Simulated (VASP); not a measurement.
## Bi2S3 (Bismuthinite): structure and properties in VASP

Wanted: the relaxed cell of Bi2S3 (Bismuthinite) and its properties. The steps: relaxing cell and atoms (optB86b-vdW), density, ELF and potential (optB86b-vdW), bands along the symmetry lines (optB86b-vdW), total and projected DOS (optB86b-vdW), independent-particle dielectric function (optB86b-vdW), core levels (optB86b-vdW) and bands along the symmetry lines (TB-mBJ). The start is a cell from a database of measured crystal structures.

Main program and level: VASP 6.6.1; optB86b-vdW; plane waves and PAW (Bi_d, S), in the first sound run; inputs show where later runs differ.

### 1. The structure

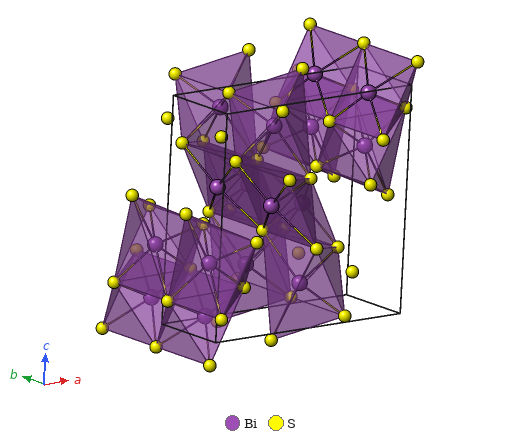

The starting structure, seen from a free direction (bismuth purple, sulfur yellow). 1×2×1 cells are drawn. Bonds to atoms that aren't drawn are left out. Some periodic images of atoms are drawn too.

### 2. Relaxing cell and atoms (optB86b-vdW)

Properties are meant for the cell that this level of theory prefers, so cell and atoms are relaxed first (ISIF = 3) until forces and stress are small; EDIFFG sets the threshold. optB86b-vdW pairs nonlocal correlation with a less repulsive exchange of B86b form. LUSE_VDW switches on a nonlocal correlation term for dispersion.

Contents of INCAR:

```
SYSTEM = Bi2S3
PREC = Accurate
ENCUT = 400
EDIFF = 1E-06
NELM = 100
ISMEAR = 0
SIGMA = 0.05
LREAL = .FALSE.
ALGO = Normal
GGA = MK
AGGAC = 0
LUSE_VDW = .TRUE.
PARAM1 = 0.1234
PARAM2 = 1
LASPH = .TRUE.
NBANDS = 119
LORBIT = 11
LWAVE = .FALSE.
LCHARG = .FALSE.
KPAR = 2
NCORE = 4
IBRION = 2
NSW = 60
ISIF = 3
EDIFFG = -0.01
```

Contents of POSCAR:

```
Bi2S3
1.0
   11.3050000000      0.0000000000      0.0000000000
    0.0000000000      3.9810000000      0.0000000000
    0.0000000000      0.0000000000     11.1470000000
Bi S
8 12
Direct
    0.5165000000      0.2500000000      0.1748000000
    0.9835000000      0.7500000000      0.6748000000
    0.0165000000      0.2500000000      0.3252000000
    0.4835000000      0.7500000000      0.8252000000
    0.6596000000      0.7500000000      0.4655000000
    0.8404000000      0.2500000000      0.9655000000
    0.1596000000      0.7500000000      0.0345000000
    0.3404000000      0.2500000000      0.5345000000
    0.6230000000      0.7500000000      0.0575000000
    0.8770000000      0.2500000000      0.5575000000
    0.1230000000      0.7500000000      0.4425000000
    0.3770000000      0.2500000000      0.9425000000
    0.7153000000      0.2500000000      0.3063000000
    0.7847000000      0.7500000000      0.8063000000
    0.2153000000      0.2500000000      0.1937000000
    0.2847000000      0.7500000000      0.6937000000
    0.4508000000      0.7500000000      0.3730000000
    0.0492000000      0.2500000000      0.8730000000
    0.9508000000      0.7500000000      0.1270000000
    0.5492000000      0.2500000000      0.6270000000
```

Contents of KPOINTS:

```
Automatic mesh
0
Gamma
2 6 2
0 0 0
```

Potentials, in the order of the species: Bi_d and S (PBE family, release 64).

Run with:

```sh
mpirun -np 8 vasp_std
```

The program printed:

```text
[banner, memory and clock lines left out]
running    8 mpi-ranks, on    1 nodes
 distrk:  each k-point on    4 cores,    2 groups
 distr:  one band on    4 cores,    1 groups

 POSCAR found type information on POSCAR BiS
 POSCAR found :  2 types and      20 ions
|                                                                             |
|               ----> ADVICE to this user running VASP <----                  |
|                                                                             |
|     You have switched on vdW-DFT.                                           |
|     This routine was written and supplied by Jiri Klimes. We recommend      |
|     that you carefully read and cite the following publications:            |
|       J. Klimes, D.R. Bowler, A. Michelides                                 |
|          J. Phys.: Cond Matt. 22 022201 (2010)                              |
|       J. Klimes, D.R. Bowler, A. Michelides                                 |
|          Phys. Rev. B. 83, 195131 (2011)                                    |
|     and references therein.                                                 |
|                                                                             |

|                                                                             |
|               ----> ADVICE to this user running VASP <----                  |
|                                                                             |
|     You have a (more or less) 'large supercell' and for larger cells it     |
|     might be more efficient to use real-space projection operators.         |
|     Therefore, try LREAL= Auto in the INCAR file.                           |
|     Mind: For very accurate calculation, you might also keep the            |
|     reciprocal projection scheme (i.e. LREAL=.FALSE.).                      |
|                                                                             |

|                                                                             |
|               ----> ADVICE to this user running VASP <----                  |
|                                                                             |
|     You enforced a specific xc type in the INCAR file but a different       |
|     [... a line on the potential file left out ...]
|     I HOPE YOU KNOW WHAT YOU ARE DOING!                                     |
|                                                                             |

 LDA part: xc-table for (Slater+PW92), standard interpolation
 POSCAR, INCAR and KPOINTS ok, starting setup
 FFT: planning ... GRIDC
 FFT: planning ... GRID_SOFT
 FFT: planning ... GRID
 WAVECAR not read
 entering main loop
       N       E                     dE             d eps       ncg     rms          rms(c)
DAV:   1     0.209601423424E+04    0.20960E+04   -0.76936E+04  3824   0.146E+03
DAV:   2     0.286990285335E+03   -0.18090E+04   -0.17387E+04  3992   0.419E+02
DAV:   3    -0.259288106979E+02   -0.31292E+03   -0.29703E+03  4512   0.192E+02
DAV:   4    -0.492701524803E+02   -0.23341E+02   -0.22798E+02  4456   0.514E+01
DAV:   5    -0.505085445851E+02   -0.12384E+01   -0.12308E+01  5064   0.114E+01    0.168E+01
DAV:   6    -0.448605969215E+02    0.56479E+01   -0.10521E+01  5046   0.106E+01    0.118E+01
DAV:   7    -0.449887317065E+02   -0.12813E+00   -0.29282E+00  4880   0.350E+00    0.679E+00
DAV:   8    -0.450089421882E+02   -0.20210E-01   -0.32198E-01  5022   0.251E+00    0.688E-01
DAV:   9    -0.449918502435E+02    0.17092E-01   -0.58659E-02  4880   0.105E+00    0.422E-01
DAV:  10    -0.449930698791E+02   -0.12196E-02   -0.99632E-03  4902   0.245E-01    0.174E-01
DAV:  11    -0.449934905053E+02   -0.42063E-03   -0.75287E-04  5272   0.880E-02    0.111E-01
DAV:  12    -0.449935332501E+02   -0.42745E-04   -0.14867E-04  4716   0.420E-02    0.381E-02
DAV:  13    -0.449935526446E+02   -0.19395E-04   -0.43456E-05  4320   0.216E-02    0.173E-02
DAV:  14    -0.449935554891E+02   -0.28445E-05   -0.46465E-06  3666   0.657E-03    0.792E-03
DAV:  15    -0.449935558977E+02   -0.40858E-06   -0.33417E-06  3232   0.762E-03
   1 F= -.44993556E+02 E0= -.44993556E+02  d E =-.449936E+02
 curvature:   0.00 expect dE= 0.000E+00 dE for cont linesearch  0.000E+00
 trial: gam= 0.00000 g(F)=  0.933E-01 g(S)=  0.953E-01 ort = 0.000E+00 (trialstep = 0.100E+01)
 search vector abs. value=  0.189E+00
 bond charge predicted
       N       E                     dE             d eps       ncg     rms          rms(c)
DAV:   1    -0.458753126485E+02   -0.88176E+00   -0.50424E+01  5112   0.358E+01    0.626E+00
DAV:   2    -0.451967958286E+02    0.67852E+00   -0.31327E+00  4895   0.892E+00    0.250E+00
DAV:   3    -0.450292250731E+02    0.16757E+00   -0.84363E-01  5227   0.463E+00    0.628E-01
DAV:   4    -0.450312977723E+02   -0.20727E-02   -0.35581E-02  4443   0.802E-01    0.284E-01
DAV:   5    -0.450306237531E+02    0.67402E-03   -0.83849E-03  5305   0.418E-01    0.123E-01
DAV:   6    -0.450306792667E+02   -0.55514E-04   -0.91369E-04  4334   0.137E-01    0.534E-02
DAV:   7    -0.450306748692E+02    0.43975E-05   -0.83789E-05  4842   0.307E-02    0.313E-02
DAV:   8    -0.450306690548E+02    0.58144E-05   -0.12966E-05  4859   0.150E-02    0.141E-02
DAV:   9    -0.450306713370E+02   -0.22821E-05   -0.34620E-06  3184   0.115E-02    0.527E-03
DAV:  10    -0.450306721170E+02   -0.78005E-06   -0.10669E-06  2323   0.394E-03
   2 F= -.45030672E+02 E0= -.45030672E+02  d E =-.371162E-01
[... from here on, the cycles between the ionic steps are left out ...]
   3 F= -.45051307E+02 E0= -.45051307E+02  d E =-.577515E-01
   4 F= -.45069638E+02 E0= -.45069638E+02  d E =-.183304E-01
   5 F= -.45083573E+02 E0= -.45083573E+02  d E =-.322656E-01
   6 F= -.45095075E+02 E0= -.45095075E+02  d E =-.115024E-01
   7 F= -.45095822E+02 E0= -.45095822E+02  d E =-.122494E-01
   8 F= -.45099183E+02 E0= -.45099183E+02  d E =-.336043E-02
   9 F= -.45099203E+02 E0= -.45099203E+02  d E =-.338021E-02
  10 F= -.45102379E+02 E0= -.45102379E+02  d E =-.317651E-02
  11 F= -.45103333E+02 E0= -.45103333E+02  d E =-.413007E-02
  12 F= -.45104737E+02 E0= -.45104737E+02  d E =-.140394E-02
  13 F= -.45105642E+02 E0= -.45105642E+02  d E =-.230971E-02
  14 F= -.45105700E+02 E0= -.45105700E+02  d E =-.236773E-02
  15 F= -.45106604E+02 E0= -.45106604E+02  d E =-.903713E-03
  16 F= -.45106682E+02 E0= -.45106682E+02  d E =-.982029E-03
  17 F= -.45107269E+02 E0= -.45107269E+02  d E =-.586313E-03
  18 F= -.45107440E+02 E0= -.45107440E+02  d E =-.757357E-03
  19 F= -.45107554E+02 E0= -.45107554E+02  d E =-.871830E-03
  20 F= -.45107884E+02 E0= -.45107884E+02  d E =-.329699E-03
  21 F= -.45107894E+02 E0= -.45107894E+02  d E =-.339798E-03
  22 F= -.45108047E+02 E0= -.45108047E+02  d E =-.152570E-03
  23 F= -.45108046E+02 E0= -.45108046E+02  d E =-.152042E-03
 curvature:  -1.71 expect dE=-0.246E-03 dE for cont linesearch -0.490E-07
 trial: gam= 0.50534 g(F)=  0.934E-04 g(S)=  0.506E-04 ort = 0.410E-05 (trialstep = 0.133E+01)
 search vector abs. value=  0.298E-03
 bond charge predicted
       N       E                     dE             d eps       ncg     rms          rms(c)
DAV:   1    -0.451077878767E+02    0.25846E-03   -0.13509E-01  4360   0.904E-01    0.844E-02
DAV:   2    -0.451082495394E+02   -0.46166E-03   -0.57577E-03  5336   0.326E-01    0.465E-02
DAV:   3    -0.451082178494E+02    0.31690E-04   -0.15532E-04  5212   0.645E-02    0.273E-02
DAV:   4    -0.451082002808E+02    0.17569E-04   -0.42889E-05  4908   0.317E-02    0.816E-03
DAV:   5    -0.451081994878E+02    0.79301E-06   -0.12524E-05  4206   0.150E-02    0.518E-03
DAV:   6    -0.451081993060E+02    0.18176E-06   -0.11667E-06  2110   0.530E-03
  24 F= -.45108199E+02 E0= -.45108199E+02  d E =-.153224E-03
 trial-energy change:   -0.000153  1 .order   -0.000148   -0.000195   -0.000101
 step:   2.2382(harm=  2.7704)  dis= 0.00336  next Energy=   -45.108235 (dE=-0.189E-03)
 reached required accuracy - stopping structural energy minimisation
```

Wall time 50 min (8 MPI ranks of AMD EPYC 7R43, shared host); peak memory 4.2 GiB.

The logs omit lines about the potential files and the build; timing stands in the text.

Parts of OUTCAR (step 2):

```text
ion  position               nearest neighbor table
   1  0.517  0.250  0.175-   9 2.67   9 2.67  13 2.68  12 3.03  17 3.07  17 3.07
   2  0.983  0.750  0.675-  10 2.67  10 2.67  14 2.68  11 3.03  18 3.07  18 3.07
   3  0.017  0.250  0.325-  11 2.67  11 2.67  15 2.68  10 3.03  19 3.07  19 3.07
   4  0.483  0.750  0.825-  12 2.67  12 2.67  16 2.68   9 3.03  20 3.07  20 3.07
   5  0.660  0.750  0.465-  17 2.58  13 2.74  13 2.74  20 2.96  20 2.96  10 3.32  10 3.32
   6  0.840  0.250  0.965-  18 2.58  14 2.74  14 2.74  19 2.96  19 2.96   9 3.32   9 3.32
   7  0.160  0.750  0.035-  19 2.58  15 2.74  15 2.74  18 2.96  18 2.96  12 3.32  12 3.32
   8  0.340  0.250  0.535-  20 2.58  16 2.74  16 2.74  17 2.96  17 2.96  11 3.32  11 3.32
   9  0.623  0.750  0.057-   1 2.67   1 2.67   4 3.03   6 3.32   6 3.32
  10  0.877  0.250  0.557-   2 2.67   2 2.67   3 3.03   5 3.32   5 3.32
  11  0.123  0.750  0.443-   3 2.67   3 2.67   2 3.03   8 3.32   8 3.32
  12  0.377  0.250  0.943-   4 2.67   4 2.67   1 3.03   7 3.32   7 3.32
  13  0.715  0.250  0.306-   1 2.68   5 2.74   5 2.74
  14  0.785  0.750  0.806-   2 2.68   6 2.74   6 2.74
  15  0.215  0.250  0.194-   3 2.68   7 2.74   7 2.74
  16  0.285  0.750  0.694-   4 2.68   8 2.74   8 2.74
  17  0.451  0.750  0.373-   5 2.58   8 2.96   8 2.96   1 3.07   1 3.07
  18  0.049  0.250  0.873-   6 2.58   7 2.96   7 2.96   2 3.07   2 3.07
  19  0.951  0.750  0.127-   7 2.58   6 2.96   6 2.96   3 3.07   3 3.07
  20  0.549  0.250  0.627-   8 2.58   5 2.96   5 2.96   4 3.07   4 3.07

  LATTYP: Found a simple orthorhombic cell.
 ALAT       =     3.9810000000
 B/A-ratio  =     2.8000502386
 C/A-ratio  =     2.8397387591

 Subroutine GETGRP returns: Found  8 space group operations
 (whereof  2 operations were pure point group operations)

The static configuration has the point symmetry S_2 .
 The point group associated with its full space group is D_2h.

 Found     16 irreducible k-points:

   k-points           NKPTS =     16   k-points in BZ     NKDIM =     16   number of bands    NBANDS=    119

   dimension x,y,z NGX =    80 NGY =   28 NGZ =   80
   dimension x,y,z NGXF=   160 NGYF=   56 NGZF=  160

   ENCUT  =  400.0 eV  29.40 Ry    5.42 a.u.  18.44  6.49 18.18*2*pi/ulx,y,z

   NELECT =     192.0000    total number of electrons

 k-points in reciprocal lattice and weights: Automatic mesh
   0.00000000  0.00000000  0.00000000       0.042
   0.50000000  0.00000000  0.00000000       0.042
   0.00000000  0.16666667  0.00000000       0.083
   0.50000000  0.16666667  0.00000000       0.083
   0.00000000  0.33333333  0.00000000       0.083
   0.50000000  0.33333333  0.00000000       0.083
   0.00000000  0.50000000  0.00000000       0.042
   0.50000000  0.50000000  0.00000000       0.042
   0.00000000  0.00000000  0.50000000       0.042
[...]
0.00000000  0.50000000  0.50000000       0.042
   0.50000000  0.50000000  0.50000000       0.042

 average (electrostatic) potential at core
       1-105.3347       2-105.3347       3-105.3347       4-105.3347       5-105.3347
       6-105.3347       7-105.3347       8-105.3347       9 -85.1722      10 -85.1722
      11 -85.1722      12 -85.1722      13 -85.2342      14 -85.2342      15 -85.2342
      16 -85.2342      17 -85.2894      18 -85.2894      19 -85.2894      20 -85.2894

 E-fermi :   5.5406

 k-point     1 :       0.0000    0.0000    0.0000
  band No.  band energies     occupation
    ...
     92       4.8269      2.00000
     93       5.0629      2.00000
     94       5.0937      2.00000
     95       5.0940      2.00000
     96       5.1936      2.00000
     97       6.5306      0.00000
     98       7.0145      0.00000
     99       7.0888      0.00000
    100       7.4640      0.00000
    101       7.7112      0.00000
    ...

 k-point     2 :       0.5000    0.0000    0.0000
  band No.  band energies     occupation
    ...
     92       4.8850      2.00000
     93       4.9698      2.00000
     94       4.9698      2.00000
     95       5.2630      2.00000
     96       5.2630      2.00000
     97       6.9925      0.00000
     98       6.9925      0.00000
     99       7.1152      0.00000
    100       7.1152      0.00000
    101       7.5985      0.00000
    ...

 k-point     3 :       0.0000    0.1667    0.0000
  band No.  band energies     occupation
    ...
     92       4.7748      2.00000
     93       4.8792      2.00000
     94       4.9005      2.00000
     95       5.1117      2.00000
     96       5.1393      2.00000
     97       6.8409      0.00000
     98       6.8471      0.00000
     99       7.5762      0.00000
    100       7.7264      0.00000
    101       7.9496      0.00000
    ...

Total vdW correction in eV:     30.5521799

  Total       -0.0396967      0.0331280      0.0595470      0.0000000      0.0000000      0.0000000
  in kB       -0.1280264      0.1068416      0.1920462      0.0000000      0.0000000      0.0000000
  external PRESSURE =       0.0569538 kB  Pullay stress =       0.0000000 kB

  energy-cutoff  :      400.00
  volume of cell :      496.78
      direct lattice vectors                 reciprocal lattice vectors
    11.267033406  0.000000000  0.000000000     0.088754507  0.000000000  0.000000000
     0.000000000  3.993475632  0.000000000     0.000000000  0.250408439  0.000000000
     0.000000000 -0.000000000 11.040894094     0.000000000 -0.000000000  0.090572375

 POSITION                                       TOTAL-FORCE (eV/Angst)
 -----------------------------------------------------------------------------------
      5.72328      0.99837      1.92880        -0.007320      0.000000     -0.003218
     11.17727      2.99511      7.44925         0.007320      0.000000     -0.003218
      0.08976      0.99837      3.59165        -0.007320     -0.000000      0.003218
      5.54376      2.99511      9.11209         0.007320     -0.000000      0.003218
      7.48935      2.99511      5.16119        -0.008491     -0.000000     -0.001434
      9.41120      0.99837     10.68164         0.008491      0.000000     -0.001434
      1.85583      2.99511      0.35925        -0.008491     -0.000000      0.001434
      3.77769      0.99837      5.87970         0.008491     -0.000000      0.001434
      7.01653      2.99511      0.62837         0.000739      0.000000     -0.001229
      9.88402      0.99837      6.14881        -0.000739      0.000000     -0.001229
      1.38301      2.99511      4.89208         0.000739     -0.000000      0.001229
      4.25051      0.99837     10.41253        -0.000739     -0.000000      0.001229
      8.08345      0.99837      3.36157         0.000574     -0.000000      0.003049
      8.81710      2.99511      8.88201        -0.000574     -0.000000      0.003049
      2.44993      0.99837      2.15888         0.000574      0.000000     -0.003049
      3.18358      2.99511      7.67933        -0.000574      0.000000     -0.003049
      5.06997      2.99511      4.08976         0.002424      0.000000     -0.003242
      0.56355      0.99837      9.61021        -0.002424      0.000000     -0.003242
     10.70348      2.99511      1.43069         0.002424     -0.000000      0.003242
      6.19707      0.99837      6.95113        -0.002424     -0.000000      0.003242
 -----------------------------------------------------------------------------------
    total drift:                               -0.000000     -0.000000      0.000000

  FREE ENERGIE OF THE ION-ELECTRON SYSTEM (eV)
  ---------------------------------------------------
  free  energy   TOTEN  =       -45.1081993060 eV

  energy  without entropy=      -45.1081993060  energy(sigma->0) =      -45.10819931

Total vdW correction in eV:     30.5521986

 reached required accuracy - stopping structural energy minimisation

 total charge
# of ion       s       p       d       tot
------------------------------------------
    1        1.619   0.997   9.975  12.591
    2        1.619   0.997   9.975  12.591
    3        1.619   0.997   9.975  12.591
    4        1.619   0.997   9.975  12.591
    5        1.609   1.018   9.972  12.599
    6        1.609   1.018   9.972  12.599
    7        1.609   1.018   9.972  12.599
    8        1.609   1.018   9.972  12.599
    9        1.361   2.326   0.000   3.687
   10        1.361   2.326   0.000   3.687
   11        1.361   2.326   0.000   3.687
   12        1.361   2.326   0.000   3.687
   13        1.363   2.312   0.000   3.675
   14        1.363   2.312   0.000   3.675
   15        1.363   2.312   0.000   3.675
   16        1.363   2.312   0.000   3.675
   17        1.359   2.327   0.000   3.685
   18        1.359   2.327   0.000   3.685
   19        1.359   2.327   0.000   3.685
   20        1.359   2.327   0.000   3.685
--------------------------------------------------
tot         29.242  35.919  79.787 144.948

[... 3 further parts left out ...]
```

The gap is read on the k-mesh alone, so it is an upper bound where the band edges lie off the mesh. The PAW data sets were made with PBE, which is usual practice but a small mismatch for other functionals. The run keeps the 8 symmetry operations of its start, so it cannot find a distortion of lower symmetry.

[end of part 1 of 5]

[Lines on the potential files, build, host, timing and source positions are cut from VASP's logs without a mark.]

[Logs are printed without paths, hosts, clocks, repeated set-up lines and the standing remarks that a program may print on its own settings, such as how far it seeks lower states.]

[Hosts, paths, dates, database ids (printed as entryN), source tags and the programs' standing remarks are cut or masked in the printed files.]

[A measured line is paired with the nearest computed mode of its activity, which favours agreement.]

[In band tables of VASP the shares of atoms and orbitals are scaled to a sum of 1 inside the atoms' spheres.]
